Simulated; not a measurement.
## Geometry relaxation of Sn$_{4}$O$_{9}$ (part 5 of 6)

The same run, continued: Sn$_{4}$O$_{9}$ (slab, 26 atoms in the cell); DFT PBEsol, scalar-relativistic, plane waves, PAW, PAW set soft_1, spin-polarised; cutoff 420 eV, 2×2×1 k-mesh, Gaussian smearing of 0.05 eV, collinear spins. The structure derives from an entry of the Crystallography Open Database. The input holds or restrains some coordinates. It belongs to a series of runs on one base structure; here: end point A relaxed.

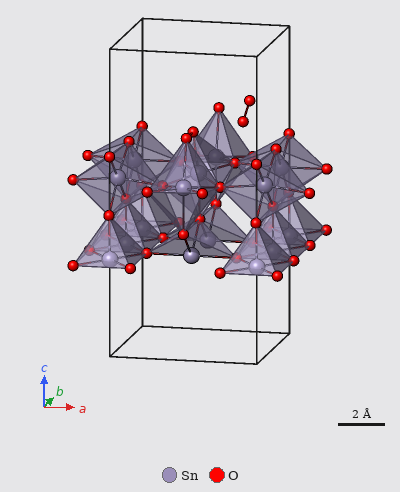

The geometry at step 21 of the log (polyhedral view of the cell of the calculation, with the vacuum cut short, seen slightly off an axis; polyhedra are completed across the faces of the cell).

Trajectory as extended XYZ, continued
```
26
Lattice="6.6974 0.0000 0.0000 0.0000 6.3745 0.0000 0.0000 0.0000 17.3934" Properties=species:S:1:pos:R:3:forces:R:3 step=15 energy=-57677.21981
Sn    0.0000    0.0000    1.0000    0.0069  -0.1399   1.9985
Sn    3.3487    1.5936    1.0000    0.0078  -0.0260   0.2695
O     6.7060   -0.0553    3.0029   -0.0231   0.0230  -0.1828
O     1.3040    1.5936    1.0000   -1.1882   0.0674  -1.0214
O     3.3487    0.0000    2.3040    0.0124  -0.4780  -0.0423
O     5.3934    1.5936    1.0000    1.2012   0.0704  -1.0203
Sn    3.3671    0.0409    4.4310   -0.0363   0.0172  -0.1204
Sn    0.0044    1.5613    4.3407    0.0261   0.0350   0.2883
O     3.3376    0.9514    6.4402    0.1308  -0.1988   0.0954
O     4.6752    1.6046    4.0992   -0.0808  -0.0229   0.0436
O     6.7230    0.0630    5.6527   -0.0908  -0.1286  -0.0227
O     2.0365    1.5979    4.1306    0.0919   0.0438  -0.0531
Sn    0.0000    3.1873    1.0000    0.0140   0.1523   2.5419
Sn    3.3487    4.7809    1.0000   -0.0123   0.0250   0.0991
O     6.7046    3.2454    3.0676    0.0162   0.0133  -0.1113
O     1.3040    4.7809    1.0000   -1.0333  -0.0718  -1.1631
O     3.3487    3.1873    2.3040   -0.0048   0.4877  -0.2545
O     5.3934    4.7809    1.0000    1.0367  -0.0731  -1.1401
Sn    3.3420    3.1480    4.4144    0.1062   0.0291  -0.2539
Sn    0.0092    4.8266    4.4854    0.0338  -0.0808   0.1545
O     3.4541    2.2796    6.4294   -0.3021   0.1107   0.0004
O     4.6258    4.7662    4.5638   -0.1193  -0.0201   0.0641
O     6.8116    3.1397    5.7201    0.0473   0.1943  -0.2324
O     2.0975    4.7778    4.5296    0.0335   0.0190   0.0492
O    -0.5980    2.2432    7.9517   -0.0051  -0.0215   0.1281
O    -0.9958    3.0580    7.1707    0.1278  -0.0191  -0.1168
26
Lattice="6.6974 0.0000 0.0000 0.0000 6.3745 0.0000 0.0000 0.0000 17.3934" Properties=species:S:1:pos:R:3:forces:R:3 step=17 energy=-57677.25927
Sn    0.0000    0.0000    1.0000   -0.0154  -0.0832   1.9935
Sn    3.3487    1.5936    1.0000    0.0092  -0.0359   0.2091
O     6.6763   -0.0443    2.9985    0.0020  -0.0152   0.0360
O     1.3040    1.5936    1.0000   -1.1623   0.0576  -1.0439
O     3.3487    0.0000    2.3040    0.0146  -0.4793  -0.0774
O     5.3934    1.5936    1.0000    1.1583   0.0731  -1.0629
Sn    3.3366    0.0332    4.4208    0.1092   0.0380   0.0155
Sn   -0.0124    1.5561    4.3841   -0.0557   0.1466  -0.1632
O     3.3389    0.9242    6.4563   -0.0252   0.1118  -0.0514
O     4.6520    1.6049    4.1358   -0.0039  -0.0143   0.0240
O     6.6684    0.0386    5.6554    0.0132  -0.0872   0.1021
O     2.0173    1.5869    4.1096   -0.0054   0.0124   0.0184
Sn    0.0000    3.1873    1.0000   -0.0105   0.0918   2.5605
Sn    3.3487    4.7809    1.0000    0.0015   0.0377   0.0380
O     6.6908    3.2312    3.0613   -0.0177   0.0222  -0.0243
O     1.3040    4.7809    1.0000   -1.0307  -0.0630  -1.1321
O     3.3487    3.1873    2.3040   -0.0124   0.4629  -0.3137
O     5.3934    4.7809    1.0000    1.0229  -0.0801  -1.1517
Sn    3.3161    3.1448    4.3963    0.0241  -0.0200  -0.0042
Sn   -0.0200    4.8199    4.4674    0.0032  -0.0244  -0.0355
O     3.3244    2.2593    6.4430   -0.0368  -0.1095   0.0203
O     4.5918    4.7572    4.5704   -0.0124   0.0014   0.0369
O     6.8156    3.1622    5.6994    0.0286  -0.0481   0.0005
O     2.0690    4.7762    4.5135    0.0317   0.0147   0.0291
O    -0.5913    2.3864    8.0314    0.1109  -0.1488   0.1873
O    -1.0285    3.0838    7.1669   -0.1435   0.1427  -0.2145
26
Lattice="6.6974 0.0000 0.0000 0.0000 6.3745 0.0000 0.0000 0.0000 17.3934" Properties=species:S:1:pos:R:3:forces:R:3 step=18 energy=-57677.26456
Sn    0.0000    0.0000    1.0000   -0.0115  -0.0924   1.9878
Sn    3.3487    1.5936    1.0000    0.0052  -0.0349   0.1974
O     6.6801   -0.0457    2.9992   -0.0086   0.0033  -0.0021
O     1.3040    1.5936    1.0000   -1.1674   0.0585  -1.0384
O     3.3487    0.0000    2.3040    0.0259  -0.4770  -0.0607
O     5.3934    1.5936    1.0000    1.1638   0.0709  -1.0524
Sn    3.3453    0.0358    4.4209    0.0298   0.0156   0.0049
Sn   -0.0095    1.5596    4.3759    0.0203   0.0004  -0.0412
O     3.3249    0.9288    6.4510   -0.0092  -0.0173   0.0160
O     4.6559    1.6073    4.1375   -0.0035  -0.0018   0.0280
O     6.6775    0.0389    5.6560   -0.0077  -0.0164   0.0062
O     2.0224    1.5900    4.1121   -0.0179   0.0035  -0.0312
Sn    0.0000    3.1873    1.0000   -0.0074   0.1042   2.5177
Sn    3.3487    4.7809    1.0000    0.0010   0.0364   0.0255
O     6.6903    3.2359    3.0581   -0.0069  -0.0018  -0.0179
O     1.3040    4.7809    1.0000   -1.0282  -0.0611  -1.1354
O     3.3487    3.1873    2.3040   -0.0041   0.4746  -0.3031
O     5.3934    4.7809    1.0000    1.0223  -0.0747  -1.1521
Sn    3.3211    3.1478    4.3965   -0.0138  -0.0044   0.0032
Sn   -0.0137    4.8193    4.4681    0.0199   0.0318   0.0271
O     3.3039    2.2592    6.4436    0.0008   0.0029   0.0041
O     4.5978    4.7590    4.5788   -0.0122  -0.0058   0.0117
O     6.8188    3.1576    5.6957    0.0347   0.0015  -0.0072
O     2.0767    4.7798    4.5208    0.0079  -0.0030   0.0035
O    -0.6041    2.3913    8.0232   -0.0238   0.0303  -0.0254
O    -1.0512    3.0680    7.1409   -0.0098  -0.0426   0.0329
26
Lattice="6.6974 0.0000 0.0000 0.0000 6.3745 0.0000 0.0000 0.0000 17.3934" Properties=species:S:1:pos:R:3:forces:R:3 step=19 energy=-57677.26827
Sn    0.0000    0.0000    1.0000   -0.0157  -0.0958   1.9947
Sn    3.3487    1.5936    1.0000   -0.0006  -0.0333   0.2135
O     6.6741   -0.0455    2.9989   -0.0175   0.0066  -0.0075
O     1.3040    1.5936    1.0000   -1.1534   0.0530  -1.0459
O     3.3487    0.0000    2.3040    0.0418  -0.4785  -0.0699
O     5.3934    1.5936    1.0000    1.1428   0.0664  -1.0587
Sn    3.3429    0.0348    4.4223    0.0115  -0.0195   0.0172
Sn   -0.0108    1.5617    4.3734    0.0301   0.0613   0.0644
O     3.2904    0.9187    6.4584   -0.0049  -0.0489  -0.0254
O     4.6515    1.6084    4.1564   -0.0058  -0.0156   0.0063
O     6.6786    0.0397    5.6561   -0.0144   0.0170  -0.0224
O     2.0190    1.5874    4.0976    0.0416   0.0040  -0.0057
Sn    0.0000    3.1873    1.0000   -0.0136   0.1096   2.5169
Sn    3.3487    4.7809    1.0000    0.0078   0.0351   0.0445
O     6.6852    3.2383    3.0541   -0.0111  -0.0187  -0.0320
O     1.3040    4.7809    1.0000   -1.0069  -0.0529  -1.1402
O     3.3487    3.1873    2.3040    0.0062   0.4706  -0.3139
O     5.3934    4.7809    1.0000    0.9998  -0.0681  -1.1705
Sn    3.3139    3.1463    4.3966   -0.0300   0.0092   0.0301
Sn   -0.0154    4.8202    4.4702   -0.0096  -0.0768   0.0879
O     3.2711    2.2456    6.4516    0.0181   0.0635   0.0088
O     4.5929    4.7549    4.5877    0.0100   0.0213  -0.0081
O     6.8238    3.1570    5.6946    0.0104   0.0141  -0.0785
O     2.0749    4.7800    4.5215   -0.0054  -0.0005  -0.0180
O    -0.6456    2.4122    8.0405   -0.0511   0.0226  -0.0065
O    -1.1103    3.0322    7.1273    0.0198  -0.0453   0.0186
26
Lattice="6.6974 0.0000 0.0000 0.0000 6.3745 0.0000 0.0000 0.0000 17.3934" Properties=species:S:1:pos:R:3:forces:R:3 step=20 energy=-57677.26856
Sn    0.0000    0.0000    1.0000   -0.0329  -0.0986   2.0869
Sn    3.3487    1.5936    1.0000   -0.0083  -0.0304   0.2585
O     6.6552   -0.0444    3.0008   -0.0135   0.0080  -0.0307
O     1.3040    1.5936    1.0000   -1.1143   0.0409  -1.0674
O     3.3487    0.0000    2.3040    0.0745  -0.4809  -0.0962
O     5.3934    1.5936    1.0000    1.0868   0.0571  -1.0887
Sn    3.3363    0.0308    4.4248   -0.0051  -0.0205  -0.0020
Sn   -0.0119    1.5694    4.3758    0.0226   0.0812   0.1731
O     3.2084    0.9008    6.4700   -0.0048  -0.0454  -0.0363
O     4.6410    1.6109    4.2052   -0.0131  -0.0271  -0.0383
O     6.6767    0.0401    5.6550   -0.0064   0.0511  -0.0426
O     2.0156    1.5825    4.0672    0.0917   0.0025   0.0537
Sn    0.0000    3.1873    1.0000   -0.0352   0.1120   2.5108
Sn    3.3487    4.7809    1.0000    0.0259   0.0315   0.0885
O     6.6699    3.2397    3.0432   -0.0098  -0.0345  -0.0190
O     1.3040    4.7809    1.0000   -0.9586  -0.0355  -1.1497
O     3.3487    3.1873    2.3040    0.0298   0.4629  -0.3361
O     5.3934    4.7809    1.0000    0.9476  -0.0551  -1.2189
Sn    3.2972    3.1456    4.3974   -0.0441  -0.0170   0.0333
Sn   -0.0226    4.8163    4.4777   -0.0440  -0.1687   0.1356
O     3.1984    2.2210    6.4712    0.0517   0.0706   0.0117
O     4.5811    4.7473    4.6068    0.0198   0.0633  -0.0378
O     6.8346    3.1559    5.6905   -0.0537   0.0399  -0.1664
O     2.0673    4.7806    4.5176    0.0051   0.0188  -0.0491
O    -0.7989    2.4607    8.0830   -0.4987   0.3683  -0.7508
O    -1.2775    2.9427    7.0815    0.4869  -0.3941   0.7780
26
Lattice="6.6974 0.0000 0.0000 0.0000 6.3745 0.0000 0.0000 0.0000 17.3934" Properties=species:S:1:pos:R:3:forces:R:3 step=21 energy=-57677.24557 accepted=F
Sn    0.0000    0.0000    1.0000   -0.0278  -0.0964   2.0861
Sn    3.3487    1.5936    1.0000    0.0079  -0.0230   0.2657
O     6.6656   -0.0453    3.0008    0.0149   0.0100   0.0053
O     1.3040    1.5936    1.0000   -1.1061   0.0412  -1.0625
O     3.3487    0.0000    2.3040    0.0416  -0.4536  -0.1291
O     5.3934    1.5936    1.0000    1.0914   0.0529  -1.0946
Sn    3.3453    0.0378    4.4205    0.0091   0.0223   0.0783
Sn   -0.0070    1.5648    4.3810    0.0563   0.0658  -0.1606
O     3.2725    0.9107    6.4675   -0.0710  -0.2063  -0.0261
O     4.6499    1.6131    4.1655   -0.0169   0.0296   0.0433
O     6.6721    0.0421    5.6553   -0.0149  -0.0381   0.0529
O     2.0265    1.5896    4.1036   -0.0570  -0.0398  -0.0412
Sn    0.0000    3.1873    1.0000   -0.0313   0.1072   2.5741
Sn    3.3487    4.7809    1.0000    0.0145   0.0217   0.0998
O     6.6755    3.2337    3.0491    0.0219   0.0141  -0.1056
O     1.3040    4.7809    1.0000   -0.9640  -0.0409  -1.1554
O     3.3487    3.1873    2.3040   -0.0020   0.4664  -0.3252
O     5.3934    4.7809    1.0000    0.9533  -0.0547  -1.2031
Sn    3.3041    3.1503    4.4010    0.0328   0.0333  -0.0117
Sn   -0.0206    4.8150    4.4790    0.0295  -0.0067  -0.0889
O     3.2703    2.2354    6.4778    0.0096   0.1058  -0.1083
O     4.5882    4.7616    4.5799    0.0097  -0.0797   0.0337
O     6.8332    3.1560    5.6772    0.3137   0.0149  -0.0986
O     2.0719    4.7880    4.5136    0.0005  -0.0169   0.0036
O    -0.8951    2.4357    7.9844    0.2223  -0.2393   0.4817
O    -1.2833    2.8147    6.9280   -0.5394   0.3165  -0.1142
26
Lattice="6.6974 0.0000 0.0000 0.0000 6.3745 0.0000 0.0000 0.0000 17.3934" Properties=species:S:1:pos:R:3:forces:R:3 step=23 energy=-57677.29820
Sn    0.0000    0.0000    1.0000   -0.0279  -0.0792   2.2203
Sn    3.3487    1.5936    1.0000    0.0004  -0.0291   0.3146
O     6.6615   -0.0422    2.9986   -0.0037   0.0035   0.0119
O     1.3040    1.5936    1.0000   -1.1061   0.0377  -1.1144
O     3.3487    0.0000    2.3040    0.0584  -0.4561  -0.2140
O     5.3934    1.5936    1.0000    1.0868   0.0542  -1.1384
Sn    3.3409    0.0354    4.4243    0.0365  -0.0500   0.0249
Sn   -0.0100    1.5742    4.3880    0.0223   0.0695   0.0959
O     3.2289    0.9080    6.4646    0.0240   0.0155   0.0326
O     4.6428    1.6123    4.1848   -0.0048  -0.0169  -0.0321
O     6.6703    0.0384    5.6537   -0.0010   0.0049  -0.0235
O     2.0222    1.5852    4.0869    0.0054  -0.0044  -0.0050
Sn    0.0000    3.1873    1.0000   -0.0300   0.0884   2.5970
Sn    3.3487    4.7809    1.0000    0.0166   0.0286   0.1619
O     6.6783    3.2344    3.0364   -0.0161  -0.0069  -0.0555
O     1.3040    4.7809    1.0000   -0.9525  -0.0336  -1.2014
O     3.3487    3.1873    2.3040    0.0172   0.4584  -0.4381
O     5.3934    4.7809    1.0000    0.9429  -0.0543  -1.2524
Sn    3.2988    3.1483    4.3959    0.0202   0.0520   0.0256
Sn   -0.0215    4.8087    4.4794   -0.0028  -0.0675   0.1145
O     3.2517    2.2326    6.4668   -0.0020  -0.0059   0.0580
O     4.5829    4.7528    4.5901   -0.0068   0.0269  -0.0196
O     6.8201    3.1603    5.6841    0.0946   0.0167  -0.1812
O     2.0712    4.7865    4.5030   -0.0012   0.0111  -0.0099
O    -0.9801    2.4010    8.0857   -0.0407   0.0027  -0.0702
O    -1.3708    2.8901    7.0675   -0.1294  -0.0653   0.0987
26
Lattice="6.6974 0.0000 0.0000 0.0000 6.3745 0.0000 0.0000 0.0000 17.3934" Properties=species:S:1:pos:R:3:forces:R:3 step=24 energy=-57677.44708
Sn    0.0000    0.0000    1.0000   -0.0363  -0.0686   2.4166
Sn    3.3487    1.5936    1.0000    0.0027  -0.0231   0.3885
O     6.6574   -0.0394    3.0004    0.0090   0.0071  -0.0893
O     1.3040    1.5936    1.0000   -1.1049   0.0248  -1.1648
O     3.3487    0.0000    2.3040    0.0700  -0.4435  -0.3283
O     5.3934    1.5936    1.0000    1.0834   0.0381  -1.1971
Sn    3.3471    0.0370    4.4261    0.0015  -0.0340   0.0699
Sn   -0.0036    1.5804    4.3958    0.0429   0.1903   0.1800
O     3.2149    0.9004    6.4806   -0.0676   0.0793   0.0008
O     4.6443    1.6167    4.1962   -0.0607  -0.0144  -0.0128
O     6.6734    0.0407    5.6531   -0.0075  -0.0208  -0.0290
O     2.0297    1.5855    4.0846    0.0424  -0.0351  -0.0217
Sn    0.0000    3.1873    1.0000   -0.0434   0.0784   2.7459
Sn    3.3487    4.7809    1.0000    0.0228   0.0222   0.2473
O     6.6719    3.2340    3.0294    0.0043  -0.0077  -0.2166
O     1.3040    4.7809    1.0000   -0.9454  -0.0188  -1.2508
O     3.3487    3.1873    2.3040    0.0220   0.4584  -0.5209
O     5.3934    4.7809    1.0000    0.9364  -0.0345  -1.3135
Sn    3.2974    3.1520    4.3988   -0.0153   0.0602   0.0442
Sn   -0.0194    4.8067    4.4847    0.0375  -0.1627   0.2050
O     3.2261    2.2220    6.4896   -0.1753  -0.2852  -0.1020
O     4.5840    4.7556    4.5890   -0.0201   0.0070  -0.0253
O     6.8341    3.1642    5.6704    0.1616  -0.0042  -0.3565
O     2.0749    4.7927    4.4958    0.0430   0.0338  -0.0332
O    -1.1227    2.3636    8.0792   -0.0203  -0.1605   0.0537
O    -1.4870    2.8115    7.0333    0.0173   0.3136   0.3098
26
Lattice="6.6974 0.0000 0.0000 0.0000 6.3745 0.0000 0.0000 0.0000 17.3934" Properties=species:S:1:pos:R:3:forces:R:3 step=25 energy=-57677.49637
Sn    0.0000    0.0000    1.0000   -0.0474  -0.0529   2.6467
Sn    3.3487    1.5936    1.0000    0.0036  -0.0196   0.4674
O     6.6498   -0.0373    3.0027    0.0160   0.0087  -0.1348
O     1.3040    1.5936    1.0000   -1.1012   0.0148  -1.2192
O     3.3487    0.0000    2.3040    0.0850  -0.4301  -0.4317
O     5.3934    1.5936    1.0000    1.0706   0.0230  -1.2633
Sn    3.3487    0.0351    4.4292   -0.0223   0.0524   0.1308
Sn   -0.0011    1.5888    4.4107    0.0160   0.0514   0.0519
O     3.1686    0.8841    6.4992   -0.0431  -0.0534  -0.0407
O     4.6391    1.6192    4.2140   -0.0618  -0.0040   0.0217
O     6.6740    0.0395    5.6528   -0.0079  -0.0494  -0.0112
O     2.0344    1.5828    4.0796   -0.0051  -0.0152  -0.0460
Sn    0.0000    3.1873    1.0000   -0.0571   0.0585   2.8060
Sn    3.3487    4.7809    1.0000    0.0297   0.0187   0.3421
O     6.6594    3.2315    3.0158    0.0338  -0.0057  -0.1535
O     1.3040    4.7809    1.0000   -0.9329  -0.0083  -1.3007
O     3.3487    3.1873    2.3040    0.0269   0.4511  -0.5863
O     5.3934    4.7809    1.0000    0.9192  -0.0205  -1.3830
Sn    3.2915    3.1553    4.4033   -0.0290  -0.0168   0.0733
Sn   -0.0210    4.7983    4.4942    0.0451  -0.0175   0.1027
O     3.1612    2.1984    6.5131   -0.1050  -0.1167  -0.2175
O     4.5802    4.7569    4.5876    0.0016  -0.0240  -0.0160
O     6.8332    3.1656    5.6532    0.0738   0.0078  -0.1302
O     2.0755    4.7984    4.4820    0.0095   0.0000  -0.0330
O    -1.2881    2.2636    8.0960   -0.0198  -0.1628  -0.0376
O    -1.6265    2.8010    7.0812    0.1015   0.3117   0.3589
26
Lattice="6.6974 0.0000 0.0000 0.0000 6.3745 0.0000 0.0000 0.0000 17.3934" Properties=species:S:1:pos:R:3:forces:R:3 step=26 energy=-57677.53274
Sn    0.0000    0.0000    1.0000   -0.0526  -0.0370   2.7737
Sn    3.3487    1.5936    1.0000    0.0051  -0.0181   0.5323
O     6.6469   -0.0371    3.0010    0.0064   0.0056  -0.0894
O     1.3040    1.5936    1.0000   -1.0967   0.0085  -1.2635
O     3.3487    0.0000    2.3040    0.0809  -0.4215  -0.5014
O     5.3934    1.5936    1.0000    1.0610   0.0133  -1.3136
Sn    3.3433    0.0336    4.4344   -0.0091   0.0657   0.0409
Sn   -0.0084    1.5910    4.4237   -0.0163  -0.0643  -0.1001
O     3.1513    0.8762    6.5027    0.0759   0.1396   0.0422
O     4.6284    1.6177    4.2179   -0.0204  -0.0063   0.0248
O     6.6673    0.0340    5.6535    0.0076  -0.0405   0.0009
O     2.0288    1.5804    4.0791   -0.0289  -0.0035  -0.0440
Sn    0.0000    3.1873    1.0000   -0.0621   0.0386   2.8311
Sn    3.3487    4.7809    1.0000    0.0318   0.0175   0.4226
O     6.6523    3.2276    3.0056    0.0461   0.0026  -0.0341
O     1.3040    4.7809    1.0000   -0.9241  -0.0048  -1.3417
O     3.3487    3.1873    2.3040    0.0202   0.4405  -0.6310
O     5.3934    4.7809    1.0000    0.9059  -0.0148  -1.4340
Sn    3.2843    3.1558    4.4071    0.0162  -0.0571   0.0468
Sn   -0.0271    4.7911    4.5010    0.0260   0.0914  -0.0389
O     3.1254    2.1878    6.5087   -0.1096  -0.0522  -0.2097
O     4.5733    4.7579    4.5813   -0.0219  -0.0314  -0.0057
O     6.8017    3.1646    5.6464    0.0961   0.0231   0.0062
O     2.0702    4.8001    4.4697   -0.0219  -0.0440   0.0036
O    -1.3756    2.0896    8.0817   -0.5093   1.2647  -1.6573
O    -1.7020    2.8682    7.1819    0.4932  -1.3162   1.9383
26
Lattice="6.6974 0.0000 0.0000 0.0000 6.3745 0.0000 0.0000 0.0000 17.3934" Properties=species:S:1:pos:R:3:forces:R:3 step=27 energy=-57677.61402
Sn    0.0000    0.0000    1.0000   -0.0551  -0.0296   2.7795
Sn    3.3487    1.5936    1.0000    0.0026  -0.0180   0.5579
O     6.6420   -0.0341    2.9962    0.0085   0.0032   0.0081
O     1.3040    1.5936    1.0000   -1.0915   0.0027  -1.2906
O     3.3487    0.0000    2.3040    0.0937  -0.4047  -0.5238
O     5.3934    1.5936    1.0000    1.0500   0.0099  -1.3428
Sn    3.3444    0.0375    4.4384   -0.0040   0.0087   0.0337
Sn   -0.0064    1.5958    4.4263   -0.0472  -0.0641  -0.1346
O     3.1473    0.8867    6.5150    0.0882   0.0159   0.1102
O     4.6251    1.6216    4.2312    0.0155   0.0101   0.0186
O     6.6680    0.0344    5.6495    0.0159  -0.0077   0.0231
O     2.0309    1.5806    4.0706   -0.0241  -0.0209   0.0115
Sn    0.0000    3.1873    1.0000   -0.0631   0.0312   2.7819
Sn    3.3487    4.7809    1.0000    0.0348   0.0166   0.4608
O     6.6511    3.2276    2.9955    0.0377   0.0000   0.0773
O     1.3040    4.7809    1.0000   -0.9173   0.0042  -1.3647
O     3.3487    3.1873    2.3040    0.0273   0.4367  -0.6444
O     5.3934    4.7809    1.0000    0.8967  -0.0080  -1.4648
Sn    3.2794    3.1577    4.4096    0.0405   0.0114   0.0073
Sn   -0.0273    4.7907    4.5024    0.0012   0.1011  -0.1107
O     3.1001    2.1945    6.5197   -0.1405   0.0872  -0.3016
O     4.5700    4.7595    4.5799    0.0044  -0.0249   0.0055
O     6.8081    3.1695    5.6359    0.0000  -0.0422   0.1404
O     2.0700    4.8042    4.4626   -0.0107  -0.0090   0.0109
O    -1.4931    1.9392    8.0377   -0.2634   0.6742  -0.8747
O    -1.8303    2.8238    7.2739    0.2994  -0.7781   1.0249
```

Timing: the PBEsol relaxation behind this (26 atoms in its input) took 7 min on 4 threads of AMD EPYC 9R45 (Zen 5), with a peak memory of 3.1 GiB. Launch command: `dft run input.yaml --threads 4 --pin off --max-ram 10240MiB --backend cpu --events-out ev --progress --plain --runs-dir out`. The host was shared, and the program was a development build.
